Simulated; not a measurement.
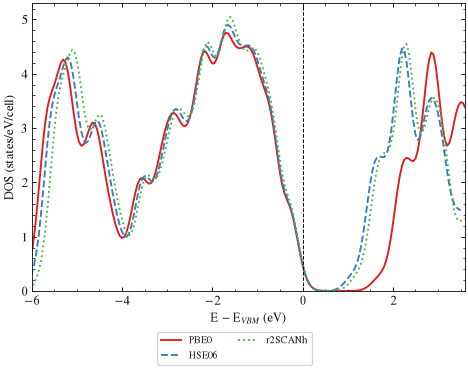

Total densities of states of HgTe, space group P3_121, 6 atoms in the cell, by three methods on the same cell. The curves are built from the levels of the k mesh with Gaussians 0.4 eV wide, which also blur the band edges. Each is counted from its own valence-band top.

**What changes from one method to the other?**

PBE0 gives a gap of 1.58 eV, HSE06 gives a gap of 1.02 eV and r2SCANh gives a gap of 1.14 eV.

Settings. PBE0: DFT, PBE0, plane waves, PAW, no spin polarisation, 6×6×2 k mesh, 420 eV cutoff. HSE06: DFT, HSE06, plane waves, PAW, no spin polarisation, 6×6×2 k mesh, 420 eV cutoff. r2SCANh: DFT, r2SCANh, plane waves, PAW, no spin polarisation, 6×6×2 k mesh, 500 eV cutoff.

Spin-orbit coupling is left out, which matters for Hg and Te.

Timing: 3 timed runs behind this (inputs of 6 atoms) took 3.7 to 4.8 min of wall time each, on 4 threads of Arm Neoverse V1. The hosts were shared, and the program was a development build.
